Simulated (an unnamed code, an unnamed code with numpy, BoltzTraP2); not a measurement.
**What limits the mobility in Cs2Se**

Wanted: Fröhlich constants, polaron energies and a first estimate of mobilities in Cs2Se. The cell was relaxed beforehand at this level; its volume lies 25.5 % under that of the starting entry.

Program: the unnamed code. Level of theory: DFT LDA, scalar-relativistic, plane waves, PAW. Results are calculated unless marked as measured.

## (1) The starting structure

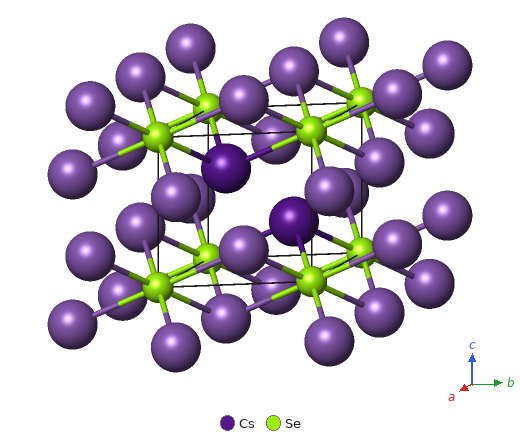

The starting structure, seen slightly off an axis (caesium purple, selenium green). Some periodic images of atoms are drawn too.

## (2) Tight relaxation

The runs that follow take small differences, which need a base closer to rest than an ordinary relaxation gives.

input.yaml reads:

```yaml
crystal:
  lattice:
    - [5.3466344816, -2.804e-07, 0.0]
    - [-2.673316998, 4.630321426, 0.0]
    - [0.0, 0.0, 5.2306246747]
  atoms:
    - { symbol: Cs, position: [0.6666666667, 0.3333333333, 0.7154329022] }
    - { symbol: Cs, position: [0.3333333333, 0.6666666667, 0.2845670978] }
    - { symbol: Se, position: [0.0, 0.0, 0.0] }
kpoints:
  mp_grid: { grid: [6, 6, 6] }
hamiltonian:
  xc: lda
scf:
  occupations: { method: fixed }
output:
  forces: true
  stress: true
  eigenvalues: true
relax:
  adjacent_minimum: "off"
  f_tol: 0.001
  max_steps: 60
  cell: { stress_tol: 0.01 }
```

Run with:

```console
> dft run input.yaml --threads 2 --pin off --max-ram 5120MiB --backend cpu --events-out ev --progress --plain --runs-dir out
```

Numbers of over 12 decimals in the logs are rounded to 6 here.

Log:

```text
Engine: dft, aarch64-unknown-linux-gnu
Pseudopotentials: kind: paw
Pseudopotential: Cs, paw, valence charge 9, recommended cutoff 420 eV (normal), Cs.paw
Pseudopotential: Se, paw, valence charge 16, recommended cutoff 420 eV (normal), Se.paw
Functional definition: SPW92
  exchange = slater_x
  correlation = pw_c
Crystal: 3 atoms, lattice volume = 129.493 Å³
Basis set: ecut = 420 eV, 2543 PW (Γ)
[...]
F+E_penalty+E_count = -16396.07124550 eV   max|allowed force component| = 4.229e-4 eV/Å   (the final SCF, on the basis selected at the relaxed cell)
  cell:  # Å, volume = 129.4927 Å³
    - [5.346634, -2.803806451916535e-7, 0.0]
    - [-2.673317, 4.630321, 0.0]
    - [0.0, 0.0, 5.2306246747]
  atoms:
    - { symbol: Cs, position: [0.666667, 0.333333, 0.715433] }
    - { symbol: Cs, position: [0.333333, 0.666667, 0.2845670978] }
    - { symbol: Se, position: [0.0, 0.0, 0.0] }
[key lines of the parts left out:]
SCF converged after 7 iterations
Free energy (F): -16396.071245 eV
Fermi energy:    5.029924 eV
P = ⅓ Tr σ = -0.0056 GPa (-0.056 kbar)
```

Elapsed: 6.6 s, on 2 threads of Arm Neoverse V1, shared host; peak memory 0.41 GiB.

Little changed from the start: no atom moved by 0.005 Å and no cell edge by 0.1 %.

This step gave:

| Item | Value |
| --- | --- |
| free energy | -16396.0712 eV |
| pressure | -0.005631 GPa |
| energy per atom | -5465.3571 eV |
| volume per atom | 43.16 Å³ |
| VBM k | 0.3333, 0.3333, 0 |
| CBM k | 0, 0, 0 |
| gap on the ground-state mesh | 1.634 eV |
| direct gap on the ground-state mesh | 2.030 eV |

## (3) Curvature at the band edges

Central differences along 13 directions give the curvature at each extremum. Two step lengths are used, which the caption names.

input.yaml, the sections that differ from step 2:

```yaml
scf:
  occupations: { method: gaussian, width: 0.01 }
  n_extra_bands: 9
output:
  eigenvalues: true
  eigenstates:
    kpoints:
      - [0.0, 0.0, 0.0]
      - [0.006807546, -0.003403773, 0.0]
      - [0.0, 0.005895508, 0.0]
      - [0.0, 0.0, 0.006659838]
      - [0.004813662, 0.001761923, 0.0]
      - [0.004813663, -0.006575585, 0.0]
      - [0.004813662, -0.002406831, 0.004709217]
      - [0.004813662, -0.002406831, -0.004709217]
      [... 204 more points cut here ...]
checkpoint:
  read: start.run
  write: ck
  compress: false
  write_wavefunctions: false
  write_every: 100000
# crystal, kpoints, hamiltonian: as in step 2
# relax: removed
```

Log:

```text
[...]
Crystal: 3 atoms, lattice volume = 129.493 Å³
Basis set: ecut = 420 eV, 2543 PW (Γ)
Bands: 26, of which v1, the nominal top of the filled ones, is band 17 counted from 1 (16 counted from 0)
Symmetry: 12 space group operations
[...]
k-points: 34 of 216
[...]
--- Band table (eV; the first three rows and the last of 34) ---
  k-point 0: bands = [... 13 lower, -2.9135, 4.4593, 4.5147, 4.5147, 6.6640, 8.2657, 9.3550, 9.3550, ... 5 higher]
  k-point 1: bands = [... 13 lower, -2.9647, 4.2999, 4.4567, 4.4567, 7.1099, 8.4471, 8.9287, 8.9287, ... 5 higher]
  k-point 2: bands = [... 13 lower, -3.0691, 4.0446, 4.3506, 4.3506, 8.1564, 8.2529, 8.2529, 9.0897, ... 5 higher]
  k-point 33: bands = [... 13 lower, -2.6606, 4.5069, 4.5117, 4.5117, 9.2812, 9.2812, 9.7083, 10.0271, ... 5 higher]
[key lines of the parts left out:]
SCF converged after 3 iterations
Free energy (F): -16396.071245 eV
Fermi energy:    5.846982 eV
```

The job ended after 14 s (2 threads; peak memory 0.57 GiB; 27 s of CPU time).

Numbers from this step:

| Item | Value |
| --- | --- |
| gap | 1.634 eV |
| least direct gap at the extrema | 2.030 eV |

Principal masses from central differences at 0.008 and 0.03 1/Å; none where several bands meet, where no mass tensor could be fitted or where the gap at the point is too small for a parabola. Band extrema:

| band | point | k1 | k2 | k3 | valleys in the zone | degeneracy | E - E_VBM (eV) | direct gap there (eV) | m1 (m_e) | m2 (m_e) | m3 (m_e) | DOS mass of one valley (m_e) | conductivity mass (m_e) | non-parabolicity (1/eV) |
| --- | --- | --- | --- | --- | --- | --- | --- | --- | --- | --- | --- | --- | --- | --- |
| conduction | Γ | 0 | 0 | 0 | 1 | 1 | 1.634 | 2.149 | 0.25 | 0.25 | 0.315 | 0.27 | 0.269 | - |
| conduction | M | 0 | -0.5 | 0 | 3 | 1 | 2.006 | 2.03 | 0.332 | 0.719 | 1.41 | 0.695 | 0.587 | - |
| valence | K | 0.3333 | 0.3333 | 0 | 2 | 1 | 0 | 2.715 | 0.811 | 3.59 | 3.59 | 2.19 | 1.68 | - |
| valence | M | 0 | -0.5 | 0 | 3 | 1 | -0.0246 | 2.03 | - | - | - | - | - | - |

The refined gap is 1.634 eV, within a few meV of the value on the ground-state mesh. Spin–orbit coupling is left out, and with these heavy atoms it can move the edges and change the masses.

## (4) Deformation potentials

Levels of different cells share no zero. Differences between bands need none; single edges are taken against the potential at the nuclei and a deep semicore band.

This step: DFT LDA, scalar-relativistic, plane waves, PAW (unnamed code with numpy post-processing).

Numbers from this step:

```
modulus for uniform scaling (Voigt)     : 14.2 GPa
conduction volume potential             : -3.521 eV, from the deepest semicore band
valence volume potential                : 0.227 eV, from the deepest semicore band
longitudinal constants                  : 31.9, 31.9, 7.7 GPa, along x, y and z of the run's Cartesian frame, ions relaxed
effective acoustic potentials           : 3.5, 1.26 eV, electrons and holes, as the scattering model takes them: the volume part, with a shear part where a uniaxial potential or b and d were obtained; below cubic symmetry the r.m.s. over the strain directions that were run, each counted once
bulk modulus                            : 7.7 GPa
volume deformation potential of the gap : -3.749 eV, dE_gap/dlnV
pressure coefficient of the gap         : 271.1 meV/GPa
```

Central differences at +-0.005; hydro per unit volume strain; mean over a degenerate set; potential at the nuclei: smooth potential under a Gaussian of 0.2 Å, mean over atoms; neither reference gives absolute potentials. Deformation, by row:

| strain | band | point | kx (Å⁻¹) | ky (Å⁻¹) | kz (Å⁻¹) | dE/d(strain), from the electrostatic potential at the nuclei (eV) | the same from the deepest semicore band (eV) | lowest branch less the mean (eV) | highest branch less the mean (eV) |
| --- | --- | --- | --- | --- | --- | --- | --- | --- | --- |
| hydro | conduction | Γ | 0 | 0 | 0 | -2.74 | -3.521 | - | - |
| hydro | conduction | M | -0.588 | 0.339 | 0 | 2.645 | 1.863 | - | - |
| hydro | valence | K | -0.783 | 0 | 0 | 1.009 | 0.227 | - | - |
| xx | conduction | Γ | 0 | 0 | 0 | -2.5 | -3.557 | - | - |
| xx | conduction | M | -0.588 | 0.339 | 0 | 2.673 | 1.615 | - | - |
| xx | conduction | M | 0 | -0.678 | 0 | 3.577 | 2.52 | - | - |
| xx | valence | K | -0.783 | 0 | 0 | 2.117 | 1.06 | - | - |
| zz | conduction | Γ | 0 | 0 | 0 | -3.226 | -3.443 | - | - |
| zz | conduction | M | -0.588 | 0.339 | 0 | 1.98 | 1.763 | - | - |
| zz | valence | K | -0.783 | 0 | 0 | -1.216 | -1.433 | - | - |

One per cent more volume, by uniform scaling, moves the gap of 1.63 eV by -37 meV.

## (5) Linear response at Γ

Polar scattering is set by the two dielectric constants and the longitudinal optical modes, which linear response at the zone centre gives.

This step: DFT LDA, scalar-relativistic, plane waves, PAW (unnamed code).

input.yaml, the sections that differ from step 3:

```yaml
scf:
  occupations: { method: fixed }
output:
  eigenvalues: true
phonons:
  method: dfpt
  dielectric: true
  rigid_motions: translations
# crystal, kpoints, hamiltonian: as in step 3
# checkpoint: removed
```

Log:

```text
[...]
Crystal: 3 atoms, lattice volume = 129.493 Å³
Basis set: ecut = 420 eV, 2543 PW (Γ), exchange–correlation on 72×72×72 points (8 copies of the dense FFT grid, shifted against one another)
Bands: 21, of which v1, the nominal top of the filled ones, is band 17 counted from 1 (16 counted from 0)
[... 1 set-up line as in the run before ...]
k-points: 68 of 216 (irreducible under 2 space group operations, time reversal used)
[...]
optical modes at Γ + LO–TO along q̂ = [1.0000, 0.0000, 0.0000]:
      ω (cm⁻¹)  modes    IR ((D/Å)²/amu)
[...]
optical modes at Γ + LO–TO along q̂ = [0.0000, 1.0000, 0.0000]:
      ω (cm⁻¹)  modes    IR ((D/Å)²/amu)
[...]
optical modes at Γ + LO–TO along q̂ = [0.0000, 0.0000, 1.0000]:
      ω (cm⁻¹)  modes    IR ((D/Å)²/amu)
         64.83      1             0.0000
         70.41      2             0.0000
         99.34      2             4.7727
        104.69      1             1.5557
[key lines of the parts left out:]
SCF converged after 9 iterations
Free energy (F): -16396.071246 eV
Fermi energy:    5.029924 eV
```

Elapsed: 2.1 min, on 2 threads; peak memory 1.1 GiB.

This step gave:

* point group: -3m

ε∞:

```
4.48 0.00 0.00
0.00 4.48 0.00
0.00 0.00 4.05
```

ε₀ (ions relaxed, fixed cell):

```
8.46 0.00 0.00
0.00 8.46 0.00
0.00 0.00 9.58
```

Born charge (rows field, columns displacement) (e), principal values of the symmetric part by kind of site:

| atom | atoms with these values | low | middle | high | mean |
| --- | --- | --- | --- | --- | --- |
| Cs1 | 2 | 1.01 | 1.25 | 1.25 | 1.17 |
| Se3 | 1 | -2.51 | -2.51 | -2.03 | -2.35 |

In full for Cs1:

```
1.25 0.00 0.00
0.00 1.25 0.00
0.00 0.00 1.01
```

Transverse modes. Lines of the infrared spectrum (strongest = 100):

| position (cm⁻¹) | label | IR intensity ((D/A)^2/amu), degenerate modes summed, relative |
| --- | --- | --- |
| 65 | A1g | 0.0 |
| 68 | A2u | 33 |
| 70 | Eg | 0.0 |
| 99 | Eu | 100 |

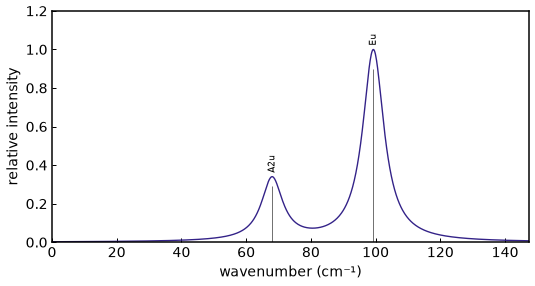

The infrared spectrum, broadened with Lorentzians of width 8 cm⁻¹; bars mark the lines.

No LO-TO term; unit eigenvectors of the mass-weighted matrix. The modes at Γ (shares of kinetic energy by element, %):

| mode | frequency (cm⁻¹) | symmetry | Cs % | Se % |
| --- | --- | --- | --- | --- |
| 1 | 0.0 | - | 77 | 23 |
| 2 | 0.0 | - | 77 | 23 |
| 3 | 0.0 | - | 77 | 23 |
| 4 | 64.8 | A1g | 100 | 0 |
| 5 | 68.0 | A2u | 23 | 77 |
| 6 | 70.4 | Eg | 100 | 0 |
| 7 | 70.4 | Eg | 100 | 0 |
| 8 | 99.3 | Eu | 23 | 77 |
| 9 | 99.3 | Eu | 23 | 77 |

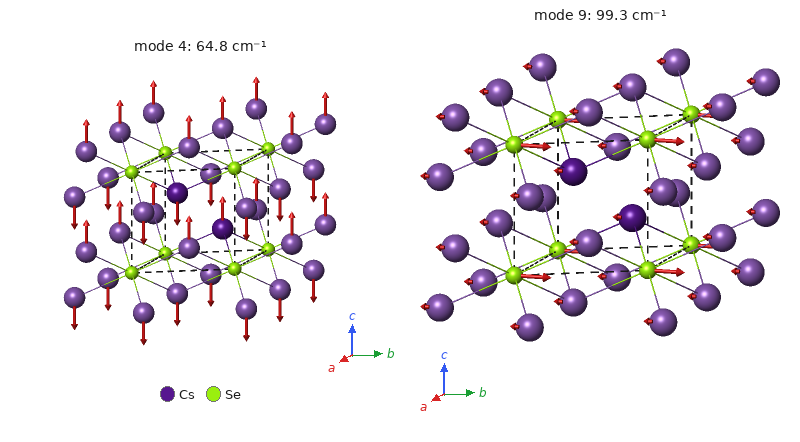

Displacement patterns of modes 4 and 9 at Γ; arrows are exaggerated. Some periodic images of atoms are drawn too.

The ions raise the dielectric constant from 4.33 to 8.83, as means over the axes. At Γ itself the modes leave out the LO-TO term; with it the longitudinal polar modes lie above their transverse partners.

## (6) Polaron and mobility models

The masses and dielectric data now enter closed formulas: Feynman's polaron for polar coupling, and, with the potentials and the stiffness, relaxation times for acoustic, polar and impurity scattering.

This step: DFT LDA, scalar-relativistic, plane waves, PAW (unnamed code with numpy post-processing).

Numbers from this step:

- electron hydrogenic level: 46.8 meV, effective-mass donor or acceptor, conductivity mass and static constant
- electron bohr radius: 17.4 Å

Parabolic valleys; elastic rates added, polar scattering with in-scattering (Rode's ladder). Electrons at 300 K, model:

| n = N_ionised (cm^-3) | mobility (cm²/Vs) | \|S\| (uV/K) | conductivity (S/cm) | power factor (uW/cm K²) |
| --- | --- | --- | --- | --- |
| 1.00e15 | 88.9 | 937 | 0.0142 | 0.0125 |
| 1.00e16 | 88.4 | 739 | 0.142 | 0.0774 |
| 1.00e17 | 86 | 544 | 1.38 | 0.408 |
| 1.00e18 | 80.6 | 354 | 12.9 | 1.61 |
| 1.00e19 | 80.9 | 171 | 130 | 3.77 |
| 1.00e20 | 87 | 50 | 1390 | 3.46 |

Isotropic Froehlich model, one effective LO mode; binding, v, w, mass and radius near 0 K, while the mobility takes v and w at 300 K. Polarons, by row:

| carrier | Froehlich alpha | alpha hw (meV) | Feynman binding energy (meV) | v | w | model mass v²/w² (band masses) | radius (Å) | Hellwarth mobility at 300 K (cm²/Vs) |
| --- | --- | --- | --- | --- | --- | --- | --- | --- |
| electron | 1.8 | 28.2 | 29 | 3.17 | 2.7 | 1.38 | 55.9 | 67.3 |
| hole | 5.13 | 80.2 | 88.1 | 4.1 | 2.04 | 4.02 | 10.4 | 2.06 |

300 K, model. The mobility, electron, mobility by carriers:

| carriers (cm^-3) | mobility, electron, mobility (cm²/Vs) |
| --- | --- |
| 1.0e15 | 88.9 |
| 1.0e16 | 88.4 |
| 1.0e17 | 86 |
| 1.0e18 | 80.6 |
| 1.0e19 | 80.9 |
| 1.0e20 | 87 |

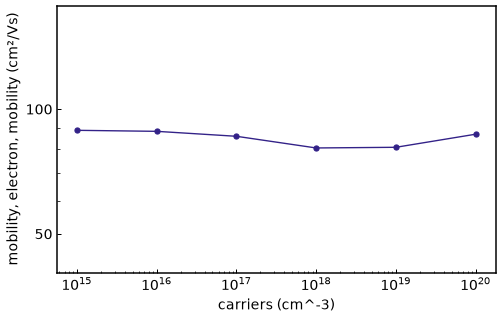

Mobility, electron, mobility against carriers.

Models at n = N_ionised = 1e16 cm^-3; no intervalley or optical deformation scattering. Table of electron mobility by temperature; values in cm²/Vs:

| temperature (K) | Hellwarth polaron | acoustic | polar optical | impurity | total |
| --- | --- | --- | --- | --- | --- |
| 100 | 166 | 16300 | 366 | 10300 | 316 |
| 150 | 108 | 8890 | 178 | 16100 | 167 |
| 200 | 86.2 | 5770 | 127 | 22500 | 122 |
| 300 | 67.3 | 3140 | 92.3 | 36600 | 88.4 |
| 400 | 57.9 | 2040 | 77.7 | 52000 | 73.6 |
| 500 | 52 | 1460 | 68.9 | 68700 | 64.5 |
| 700 | 44.5 | 882 | 58.1 | 1.0e5 | 53.1 |

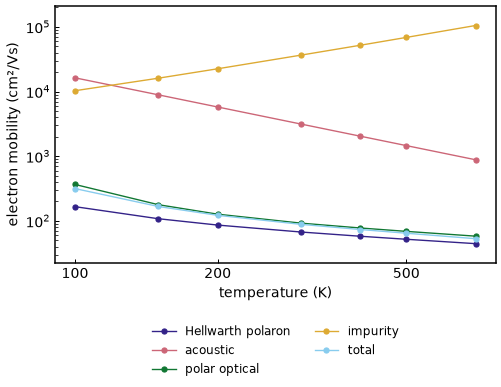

Electron mobility, plotted against temperature.

Models at n = N_ionised = 1e16 cm^-3; no intervalley or optical deformation scattering. Table of hole mobility, Hellwarth polaron by temperature:

| temperature (K) | hole mobility, Hellwarth polaron (cm²/Vs) |
| --- | --- |
| 100 | 3.66 |
| 150 | 2.6 |
| 200 | 2.29 |
| 300 | 2.06 |
| 400 | 1.94 |
| 500 | 1.85 |
| 700 | 1.72 |

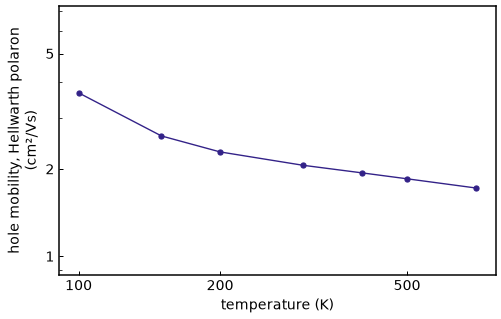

Hole mobility, Hellwarth polaron against temperature.

Formulas: α = (e²/4πε₀ħ)(1/ε∞ − 1/ε₀)√(m/2ħω) with the density-of-states mass of one valley; Feynman's variational v and w at temperature (Ōsaka), with Hellwarth's mobility on the conductivity mass; acoustic rate ∝ D² kT g(E)/C; Brooks–Herring impurities; elastic rates added at each energy, and the polar term solved with its in-scattering on Rode's ladder of energies E ± ħω; hydrogenic level 13.6 eV · m/ε₀² on the conductivity mass. The relaxation-time rows were computed again from the same inputs, since a first pass had left out the in-scattering and read low.

The models took:

| Item | Value |
| --- | --- |
| masses from | DFT LDA, scalar-relativistic, plane waves, PAW  |
| coupling from | DFT LDA, scalar-relativistic, plane waves, PAW  |
| ε∞ | 4.333  |
| ε static | 8.834  |
| LO energy | 15.61 meV, effective (Hellwarth-Biaggio B) |
| longitudinal modulus | 23.8 GPa |
| potential reference | deepest semicore band  |
| electron DOS mass | 0.27 m_e, one valley and band |
| electron conductivity mass | 0.269 m_e |
| electron valleys or bands | 1  |
| electron deformation potential | 3.5 eV (0.5 at least) |
| hole DOS mass | 2.19 m_e, one valley and band |
| hole conductivity mass | 1.68 m_e |
| hole valleys or bands | 2  |

## (7) What came out

```
electron polaron                           : α = 1.8, binding 29 meV, Hellwarth mobility (polar modes) 67.3 cm²/Vs at 300 K
hole polaron                               : α = 5.13, binding 88.1 meV, Hellwarth mobility (polar modes) 2.06 cm²/Vs at 300 K
electron mobility, model, 300 K, 1e17 cm⁻³ : 86 cm²/Vs
electron hydrogenic level                  : 46.8 meV, effective-mass donor or acceptor, conductivity mass and static constant
electron bohr radius                       : 17.4 Å
```

In words: The relaxation-time mobilities include in-scattering, computed again from the inputs after a first pass without it. Both carriers couple with intermediate strength, and form large polarons of raised mass. No relaxation-time mobility is given for the hole: its polar coupling is too strong for a scattering picture. The continuum model cannot tell whether a carrier traps itself on a few atoms, as holes do in many halides and oxides. Two models stand side by side: the polaron model dresses the carrier and counts polar modes alone, while the relaxation-time model keeps the bare mass and adds acoustic and impurity scattering, so their mobilities need not agree. Hellwarth's formula also reads low where kT is well under the phonon energy, by about 3kT/2ħω. For electrons at 300 K and 1e16 cm⁻³ the polar optical scattering limits the model's mobility. The pressure coefficient in the table follows from the strain along each axis, since pressure strains this cell unevenly. The masses differ strongly by direction, which one averaged mobility hides. These are closed-form models on parabolic, isotropic bands, good for trends. They leave out intervalley, optical deformation and piezoelectric scattering, so where polar coupling is weak the mobilities can be several times too high, for holes up to ten times. Semilocal functionals usually give gaps that are too small, and light masses that are too light along with them. Spin–orbit coupling is left out, which can shift and split bands of the heavier elements. If the crystal is layered, the relaxed spacing and all that follows from it lack the dispersion forces that bind the layers. Below cubic symmetry pressure strains the axes unequally, so the pressure coefficient is built from the potentials along the axes and differs from −a/B.

[Launcher and loader lines and one remark on files are left out of these logs.]

[Logs are printed without paths, hosts, clocks, repeated set-up lines and the standing remarks that a program may print on its own settings, such as how far it seeks lower states.]

[Hosts, paths, dates, database ids (printed as entryN), source tags and the programs' standing remarks are cut or masked in the printed files.]
